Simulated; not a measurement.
# Relaxation around K on the Zn site in KZnF₃

K on the Zn site in KZnF₃, a crystal with space group Pm3̄m: charge state −1, in a supercell of 40 atoms. The atoms were relaxed with PBEsol.

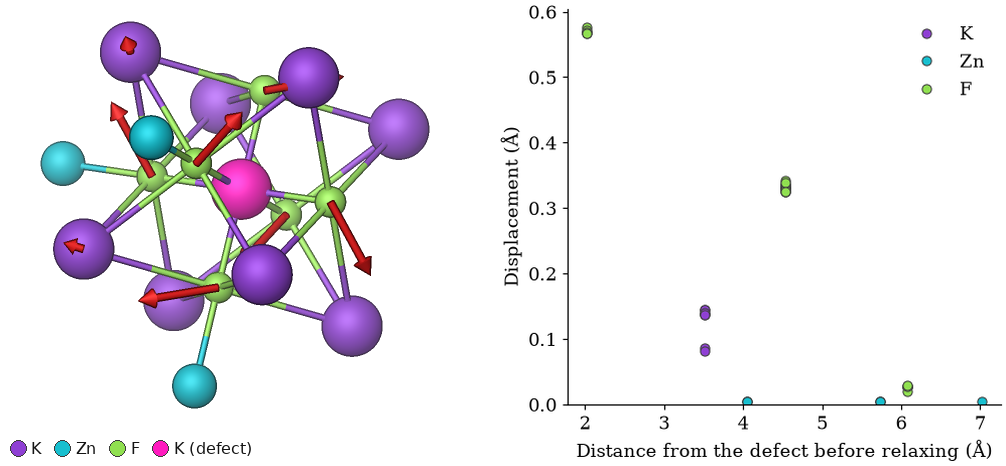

Left: the surroundings of the defect before relaxing, with arrows 3 times as long as the displacements. Right: how far each other atom moves.

The nearest neighbours of the K atom are six F. Their distance from it grows from 2.03 to 2.32 Å on average. Most of their motion is sideways. The largest displacement of another atom is 0.58 Å; beyond 4.1 Å, half the shortest distance between a defect and its periodic image, no atom moves by more than 0.35 Å.

Measured cost: 1.8 min on 2 threads of Arm Neoverse N1, shared host (relaxation of atoms, PBEsol, K9Zn7F24, 40 atoms, charge -1, k-mesh 1×1×1, cutoff 420 eV).
